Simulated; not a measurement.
## Bands by layer and vacuum level of the (110) face of hcp Y (16-atom slab)

Aim: the bands that angle-resolved photoemission would see on the (110) face of hcp Y (16-atom slab), and the vacuum level.

Calculated with an electronic-structure code; DFT, PBEsol, plane-wave PAW, default files, scalar-relativistic.

## Step 1: The structure

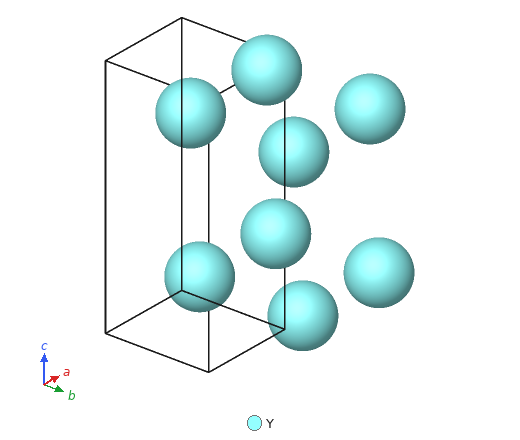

Start, viewed from a free direction; yttrium teal. 2×2×1 cells are drawn.

## Step 2: The crystal that the slab is cut from

The crystal itself, as given and without relaxation, is the reference for what the surface changes.

input.yaml reads:

```yaml
crystal:
  lattice:
    - [3.6474, 0.0, 0.0]
    - [-1.8237, 3.1587410578, 0.0]
    - [0.0, 0.0, 5.7306]
  atoms:
    - { symbol: "Y", position: [0.6666666667, 0.3333333333, 0.75] }
    - { symbol: "Y", position: [0.3333333333, 0.6666666667, 0.25] }
kpoints:
  mp_grid: { grid: [6, 6, 4] }
scf:
  occupations: { method: fermi_dirac, width: 0.05 }
  n_extra_bands: 4
hamiltonian:
  xc: pbesol
  pseudopotentials: { kind: paw }
output:
  forces: true
  stress: true
```

Launch:

```sh
$ dft run input.yaml --threads 4 --pin off --max-ram 12288MiB --backend cpu --events-out ev --progress --plain --runs-dir out
```

Numbers of over 12 decimals in the logs are rounded to 6 here.

Output:

```text
scf.n_extra_bands = 4 over 11 filled bands (N_el = 22.0): the run solves 15 bands
Engine: dft, aarch64-unknown-linux-gnu
Pseudopotentials: kind: paw
Pseudopotential: Y, paw, valence charge 11, recommended cutoff 420 eV (normal), Y.paw
Functional definition: PBEsol
  exchange = pbesol_x
  correlation = pbesol_c
Crystal: 2 atoms, lattice volume = 66.023 Å³
Basis set: ecut = 420 eV, 1267 PW (Γ), exchange–correlation on 50×50×80 points (8 copies of the dense FFT grid, shifted against one another)
Bands: 15, of which v1, the nominal top of the filled ones, is band 11 counted from 1 (10 counted from 0)
Symmetry: 24 space group operations
Space group: P63/mmc (ITA 194), of the structure as read, at distance tolerance 4.0e-5 Å
k-points: 21 of 144
Non-local potential: Y, projectors of the file, l = 0: 3, l = 1: 2, l = 2: 2, l = 3: 1
PAW form: soft (Blöchl's): semilocal exchange-correlation on the pseudo side does not see the compensation charge
PAW frozen core: Y, regenerated for the run's functional, and the local potential with it (the file was generated under x = pbe(κ = 0.804, μ = 0.219515), c = pbe(β = 0.066725))
PAW one-centre angular grid: Y, 590 points (default); XC on 64 Gauss nodes
Initial density: superposition of atomic densities (neutral atoms: chi_scale 0, normalization atom), corrected by the library's trained network
Initial wavefunctions: pseudopotential atomic-orbital guess
Functional: x = pbesol(κ = 0.804, μ = 0.123457), c = pbesol(β = 0.046)
SCF iter   1: F=—  HF=-7590.149825 eV  |F-HF|=—  |Δ(HF+E_count)|=         —  Δρ=2.33e-3  dr2=2.75e-3  ethr=1.77e-3  ⟨swp⟩=4.5  Hψ=1396  notcnv=0
preconditioner: auto → Kerker (q_TF=auto, 2.272 Å⁻¹)  [metal: Δε(μ)=0.057 eV  Ē_g=2.542 eV  σ=0.050 eV  W_gap=0.28  n_scr=22 (ndim 8)  ℏωp=11.2 eV  f_vac=0.000  D(μ)=3.83/eV (n_scr^D=34)]
SCF iter   2: F=—  HF=-7590.149312 eV  |F-HF|=—  |Δ(HF+E_count)|=   5.13e-4  Δρ=1.30e-3  dr2=8.87e-4  ethr=1.25e-5  ⟨swp⟩=2.2  Hψ=672  notcnv=0
SCF iter   3: F=—  HF=-7590.149219 eV  |F-HF|=—  |Δ(HF+E_count)|=   9.25e-5  Δρ=2.23e-4  dr2=5.26e-5  ethr=4.03e-6  ⟨swp⟩=1.8  Hψ=364  notcnv=0
SCF iter   4: F=—  HF=-7590.149198 eV  |F-HF|=—  |Δ(HF+E_count)|=   2.12e-5  Δρ=7.99e-5  dr2=3.78e-6  ethr=2.39e-7  ⟨swp⟩=2.7  Hψ=493  notcnv=0
SCF iter   5: F=—  HF=-7590.149197 eV  |F-HF|=—  |Δ(HF+E_count)|=   7.38e-7  Δρ=1.39e-5  dr2=1.04e-7  ethr=1.72e-8  ⟨swp⟩=2.0  Hψ=531  notcnv=0
SCF iter   6: F=-7590.149197 eV  HF=-7590.149197 eV  |F-HF|=2.69e-9  |Δ(HF+E_count)|=   2.17e-8  Δρ=3.16e-6  dr2=5.28e-9  ethr=4.55e-10  ⟨swp⟩=3.8  Hψ=916  notcnv=0
SCF 1 converged in 6 iterations: F = -7590.149197 eV  dr2 = 5.28e-9
  greatest PAW one-centre occupation: 0.993 electrons in one spin orbital (limit 2), on the Y atom at site 1 (counted from 0), in its partial waves of l = 0
SCF converged after 6 iterations
Free energy (F): -7590.149197 eV
Harris-Foulkes:  -7590.149197 eV  (|F-HF|=2.69e-9)
Internal energy: -7590.117472 eV  (E = F + TS)
E sigma→0 (E₀):  -7590.133335 eV
Entropy (-TS):   -0.031726 eV (-15.863 meV/atom)
Fermi energy:    9.203908 eV
--- Per-component energies (eV) ---
  E_band       = -246.663418
  E_kinetic    = 608.056593
  E_local      = -1234.844793  (includes V_loc(G=0)·N_el)
  E_nonlocal   = 103.441169
  E_hartree    = 390.328943
  E_xc         = -342.183457
  E_vxc        = -394.671563  (∫ρ·V_xc dr)
  E_paw        = -5546.864362  (= ΣΔE_a)
  E_vpaw       = -109.300587  (= ΣTr[D̂ρ^β])
  E_aug_tail   = 0.000005  (compensation charges beyond the density's cutoff)
  E_ewald      = -1568.349115
  E_core_change = 0.297546  (= ΣΔE_core)
  E_smearing   = -0.031726  (= −TS)
  E_closure    = 0.000000  (closes the sum)
  Σ components = -7590.149197   (vs F -7590.149197, Δ=0.00e0)
--- Forces (eV/Å), atoms counted from 1 ---
  atom   1  Y      0.00000000     0.00000000     0.00000000
  atom   2  Y      0.00000000    -0.00000000    -0.00000000
  max |Σ_I F_I| component: 1.85e-17 eV/Å
--- Stress (GPa, compression-positive) ---
       -1.657531       0.000000       0.000000
       -0.000000      -1.657531      -0.000000
        0.000000      -0.000000      -2.644611
  P = ⅓ Tr σ = -1.9866 GPa (-19.866 kbar)
```

The job ended after 0.47 s (4 threads of Arm Neoverse V1, shared host; peak memory 0.31 GiB).

Reading the cycles: dr2 is the Hartree energy of the density residual (eV), the measure of convergence; HF is the Harris–Foulkes estimate of the energy, which meets the free energy F at convergence.

Numbers from this step:

```yaml
free_energy: -7590.1492 eV
energy_at_zero_smearing: -7590.1333 eV
smearing_term_ts: 0.03173 eV
fermi_energy: 9.204 eV
symmetry_operations: 24
pressure: -1.987 GPa
```

At -2.0 GPa the cell is away from the equilibrium volume of this level: left free, it would shrink.

## Step 3: Relaxing the atoms

System of this step: Y. The cell holds 16 atoms: 16 Y. Its edges and angles: a = 5.731 Å, b = 6.317 Å, c = 28.766 Å, α = 90.0°, β = 90.0°, γ = 90.0°. It derives from Y. How the cell was made: stoichiometric; both faces alike. Regions: L1, 2 atoms (2 Y); L2, 2 atoms (2 Y); L3, 2 atoms (2 Y); mid, 4 atoms (4 Y); rest, 6 atoms (6 Y). Vacuum lies along c.

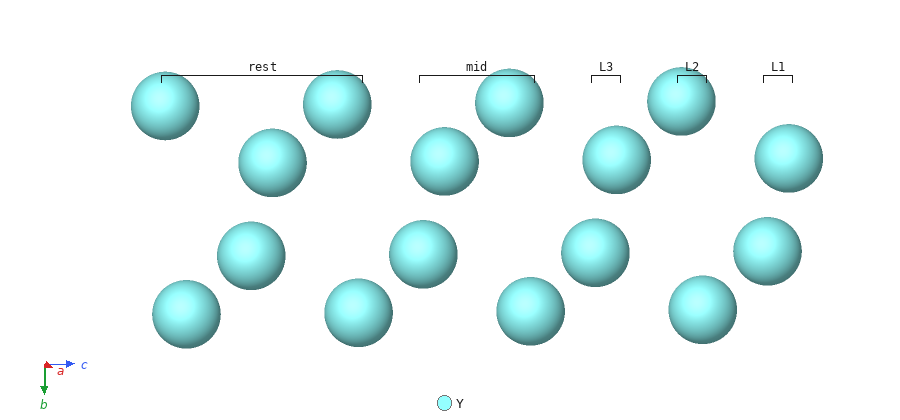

The cell of this step (yttrium teal).

The cut or typed positions aren't at rest, and spectra shift with geometry, so the relaxation comes first. 4 atoms are held to stand for the bulk.

input.yaml reads:

```yaml
crystal:
  lattice:
    - [5.7306, 0.0, 0.0]
    - [0.0, 6.3174821156, 0.0]
    - [0.0, 0.0, 28.7659000001]
  atoms:
    - { symbol: "Y", position: [0.75, 0.333333333, 0.721892936] }
    - { symbol: "Y", position: [0.25, 0.666666667, 0.721892936] }
    - { symbol: "Y", position: [0.75, 0.833333333, 0.658494954] }
    - { symbol: "Y", position: [0.25, 0.166666667, 0.658494954] }
    - { symbol: "Y", position: [0.75, 0.333333333, 0.595096972] }
    - { symbol: "Y", position: [0.25, 0.666666667, 0.595096972] }
    - { symbol: "Y", position: [0.75, 0.833333333, 0.531698991] }
    - { symbol: "Y", position: [0.25, 0.166666667, 0.531698991] }
    - { symbol: "Y", position: [0.75, 0.333333333, 0.468301009] }
    - { symbol: "Y", position: [0.25, 0.666666667, 0.468301009] }
    - { symbol: "Y", position: [0.75, 0.833333333, 0.404903028] }
    - { symbol: "Y", position: [0.25, 0.166666667, 0.404903028] }
    - { symbol: "Y", position: [0.75, 0.333333333, 0.341505046] }
    - { symbol: "Y", position: [0.25, 0.666666667, 0.341505046] }
    - { symbol: "Y", position: [0.75, 0.833333333, 0.278107064] }
    - { symbol: "Y", position: [0.25, 0.166666667, 0.278107064] }
kpoints:
  mp_grid: { grid: [6, 6, 1] }
scf:
  occupations: { method: fermi_dirac, width: 0.05 }
  n_extra_bands: 13
hamiltonian:
  xc: pbesol
  pseudopotentials: { kind: paw }
output:
  forces: true
  write_potential: true
  volumetric_format: []
relax:
  f_tol: 0.03
  max_steps: 45
  constraints: [{ sites: [6, 7, 8, 9] }]
```

Output:

```text
[...]
Crystal: 16 atoms, lattice volume = 1041.411 Å³
Basis set: ecut = 420 eV, 20387 PW (Γ), exchange–correlation on 80×90×400 points (8 copies of the dense FFT grid, shifted against one another)
Bands: 101, of which v1, the nominal top of the filled ones, is band 88 counted from 1 (87 counted from 0)
Symmetry: 8 space group operations
[...]
k-points: 16 of 36
[...]
SCF iter   1: F=—  HF=-60715.876400 eV  |F-HF|=—  |Δ(HF+E_count)|=         —  Δρ=3.38e-3  dr2=2.23e0  ethr=1.77e-3  ⟨swp⟩=10.3  Hψ=7375  notcnv=0
[...]
SCF iter   6: F=-60715.826096 eV  HF=-60715.826096 eV  |F-HF|=1.68e-7  |Δ(HF+E_count)|=   9.49e-6  Δρ=1.22e-5  dr2=4.19e-6  ethr=1.28e-8  ⟨swp⟩=16.2  Hψ=17488  notcnv=0
SCF 1 converged in 6 iterations: F = -60715.826096 eV  dr2 = 4.19e-6
[...]
relax step   1: F+E_penalty+E_count = -60715.82609585 eV  Δ(F+E_penalty+E_count) = +0.000e0 eV  max|allowed force component| = 4.648e-1 eV/Å  Δτ_max = 0.0000 Å  (6 SCF iters, dr2 threshold 2.25e-5 eV, accepted)
[...]
iter 1 solved again at ethr=2.42e-3 eV; its pass at ethr=3.10e-3 eV (dr2=4.26e0 eV) is discarded
[...]
SCF iter   7: F=-60716.088418 eV  HF=-60716.088419 eV  |F-HF|=1.29e-6  |Δ(HF+E_count)|=   2.61e-6  Δρ=1.01e-5  dr2=2.84e-6  ethr=7.67e-9  ⟨swp⟩=15.4  Hψ=16815  notcnv=0
SCF 2 converged in 7 iterations: F = -60716.088418 eV  dr2 = 2.84e-6
relax step   2: F+E_penalty+E_count = -60716.08841816 eV  Δ(F+E_penalty+E_count) = -2.623e-1 eV  max|allowed force component| = 6.443e-2 eV/Å  Δτ_max = 0.1925 Å  (7 SCF iters, dr2 threshold 1.35e-5 eV, accepted)
[...]
SCF iter   8: F=-60716.102706 eV  HF=-60716.102706 eV  |F-HF|=3.42e-8  |Δ(HF+E_count)|=   1.68e-7  Δρ=1.90e-6  dr2=7.78e-8  ethr=5.68e-11  ⟨swp⟩=12.9  Hψ=12381  notcnv=0
SCF 3 converged in 8 iterations: F = -60716.102706 eV  dr2 = 7.78e-8
relax step   3: F+E_penalty+E_count = -60716.10270608 eV  Δ(F+E_penalty+E_count) = -1.429e-2 eV  max|allowed force component| = 2.207e-2 eV/Å  Δτ_max = 0.0667 Å  (8 SCF iters, accepted)
NSCF: frozen V_eff on 16 k-points
the band table was solved once a step of the walk had ended and its energy, with any forces and stress, was formed, with the checks that follow a solve (7686 applications of the Hamiltonian). They found nothing against the state; the energy, forces and stress were not computed again (output.eigenvalues in the input reference)
WARN: The output density's exchange-correlation potential varies sharply where the density is thin. Do not read a vacuum level from v_tot or v_xc, or from such a field of the output density. On a cell that repeats whose density bears no net charge and no dipole along the vacuum's axis use v_es (v_loc + v_h of the components); under efield.dipole_correction with no amplitude use v_es + v_field, which holds any externa [...]
SCF converged after 8 iterations
Free energy (F): -60716.102706 eV
[...]
Internal energy: -60715.853277 eV  (E = F + TS)
E sigma→0 (E₀):  -60715.977992 eV
Entropy (-TS):   -0.249429 eV (-15.589 meV/atom)
Fermi energy:    3.201973 eV
[...]
--- Forces (eV/Å), atoms counted from 1 ---
  atom   1  Y     -0.00000000    -0.02206891     0.01161463
  atom   2  Y     -0.00000000     0.02206891     0.01161463
  atom   3  Y     -0.00000000     0.01740380     0.00676995
  atom   4  Y      0.00000000    -0.01740380     0.00676995
  atom   5  Y      0.00000000     0.00899831     0.01395557
  atom   6  Y      0.00000000    -0.00899831     0.01395557
  atom   7  Y      0.00000000     0.01936124    -0.17384105
  atom   8  Y      0.00000000    -0.01936124    -0.17384105
  atom   9  Y      0.00000000     0.01936124     0.17384105
  atom  10  Y      0.00000000    -0.01936124     0.17384105
  atom  11  Y      0.00000000     0.00899831    -0.01395557
  atom  12  Y      0.00000000    -0.00899831    -0.01395557
  atom  13  Y     -0.00000000     0.01740380    -0.00676995
  atom  14  Y      0.00000000    -0.01740380    -0.00676995
  atom  15  Y     -0.00000000    -0.02206891    -0.01161463
  atom  16  Y     -0.00000000     0.02206891    -0.01161463
  max |Σ_I F_I| component: 1.13e-17 eV/Å
--- Band table (eV; the first three rows and the last of 16) ---
  k-point 0: bands = [... 84 lower, 2.8577, 2.9072, 2.9221, 2.9641, 2.9897, 3.1644, 3.2354, 3.3924, ... 9 higher]
  k-point 1: bands = [... 84 lower, 2.8853, 2.8877, 2.9058, 2.9684, 3.0571, 3.1569, 3.2750, 3.3645, ... 9 higher]
  k-point 2: bands = [... 84 lower, 2.7987, 2.8728, 2.9935, 3.0286, 3.1524, 3.1573, 3.2566, 3.3523, ... 9 higher]
  k-point 15: bands = [... 84 lower, 3.3071, 3.3071, 3.3071, 3.3071, 3.3991, 3.3991, 3.3991, 3.3991, ... 9 higher]
--- Relaxed structure (3 steps of the walk, 3 accepted, 0 SCFs on fresh bases) ---
  F+E_penalty+E_count = -60716.10270608 eV   max|allowed force component| = 2.207e-2 eV/Å
  atoms:
    - { symbol: Y, position: [0.75, 0.322427, 0.713210] }
    - { symbol: Y, position: [0.25, 0.677573, 0.713210] }
    - { symbol: Y, position: [0.75, 0.827526, 0.653412] }
    - { symbol: Y, position: [0.25, 0.172474, 0.653412] }
    - { symbol: Y, position: [0.75, 0.330737, 0.593860] }
    - { symbol: Y, position: [0.25, 0.669263, 0.593860] }
    - { symbol: Y, position: [0.75, 0.833333333, 0.531698991] }
    - { symbol: Y, position: [0.25, 0.166666667, 0.531698991] }
    - { symbol: Y, position: [0.75, 0.333333, 0.468301] }
    - { symbol: Y, position: [0.25, 0.666666667, 0.468301] }
    - { symbol: Y, position: [0.75, 0.830737, 0.406140] }
    - { symbol: Y, position: [0.25, 0.169263, 0.406140] }
    - { symbol: Y, position: [0.75, 0.327526, 0.346588] }
    - { symbol: Y, position: [0.25, 0.672474, 0.346588] }
    - { symbol: Y, position: [0.75, 0.822427, 0.286790] }
    - { symbol: Y, position: [0.25, 0.177573, 0.286790] }
```

Wall time 93 s (4 threads); peak memory 3 GiB.

Relaxation path:

```tsv
step	energy less that of the first step (eV)	largest force component (eV/Å)
1	0.0000	0.4648
2	-0.2623	0.0644
3	-0.2766	0.0221
```

The run keeps the 8 symmetry operations that it works with, so distortions that break them were not tested.

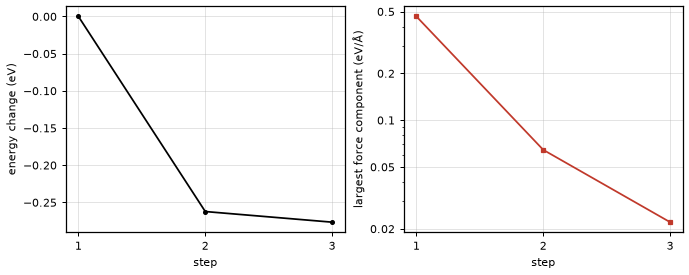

Energy and largest force along the relaxation.

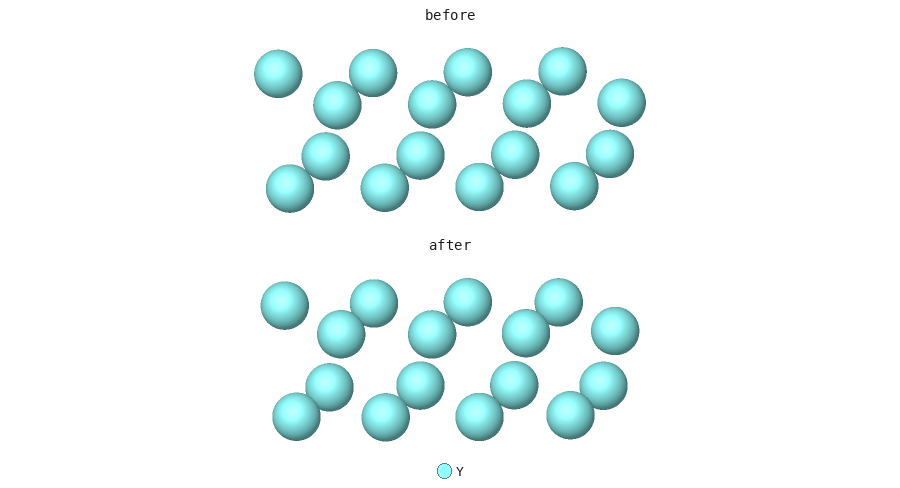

Before and after, at one scale.

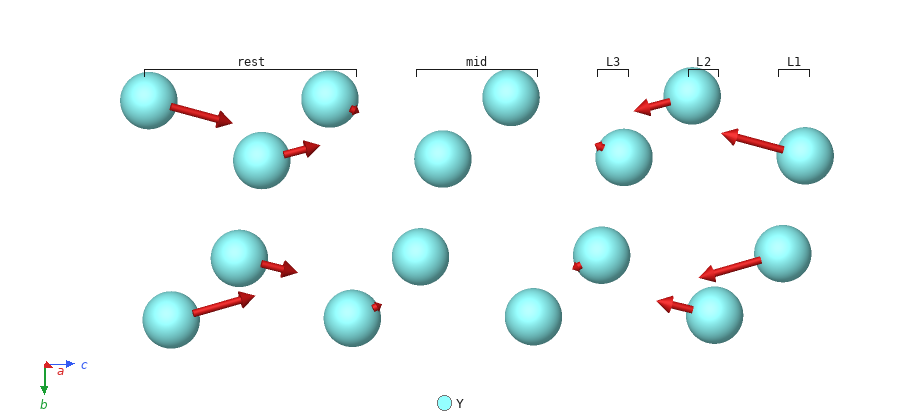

Displacements in the relaxation, exaggerated; the longest in the cell stands for 0.26 Å.

The atoms that moved most (Å):

```tsv
atom	dx	dy	dz	length
Y15	0.000	-0.069	0.250	0.259
Y16	0.000	0.069	0.250	0.259
Y2	0.000	0.069	-0.250	0.259
Y1	0.000	-0.069	-0.250	0.259
Y14	0.000	0.037	0.146	0.151
Y4	0.000	0.037	-0.146	0.151
Y13	0.000	-0.037	0.146	0.151
Y3	0.000	-0.037	-0.146	0.151
```

Final coordinates:

```xyz
16
Lattice="5.7306 0.0000 0.0000 0.0000 6.3175 0.0000 0.0000 0.0000 28.7659" Properties=species:S:1:pos:R:3
Y     4.2980    2.0369   20.5161
Y     1.4326    4.2806   20.5161
Y     4.2980    5.2279   18.7960
Y     1.4326    1.0896   18.7960
Y     4.2980    2.0894   17.0829
Y     1.4326    4.2281   17.0829
Y     4.2980    5.2646   15.2948
Y     1.4326    1.0529   15.2948
Y     4.2980    2.1058   13.4711
Y     1.4326    4.2117   13.4711
Y     4.2980    5.2482   11.6830
Y     1.4326    1.0693   11.6830
Y     4.2980    2.0691    9.9699
Y     1.4326    4.2483    9.9699
Y     4.2980    5.1957    8.2498
Y     1.4326    1.1218    8.2498
```

Numbers from this step:

```yaml
free_energy: -60716.1027 eV
energy_at_zero_smearing: -60715.9780 eV
smearing_term_ts: 0.2494 eV
fermi_energy: 3.202 eV
symmetry_operations: 8
work_function_upper_face: 3.067 eV
work_function_lower_face: 3.067 eV
```

The relaxation ends 17 meV an atom lower, with a largest force component of 0.022 eV/Å on the free atoms.

(Continued in part 2 of 3.)

[Logs are printed without paths, hosts, clocks, repeated set-up lines and the standing remarks that a program may print on its own settings, such as how far it seeks lower states.]

[Hosts, paths, dates, database ids (printed as entryN), source tags and the programs' standing remarks are cut or masked in the printed files.]

[Maps of the electrostatic potential energy from the program leave out the sawtooth potential of an applied field or a dipole correction, so their vacuum need not be flat; work functions include it.]
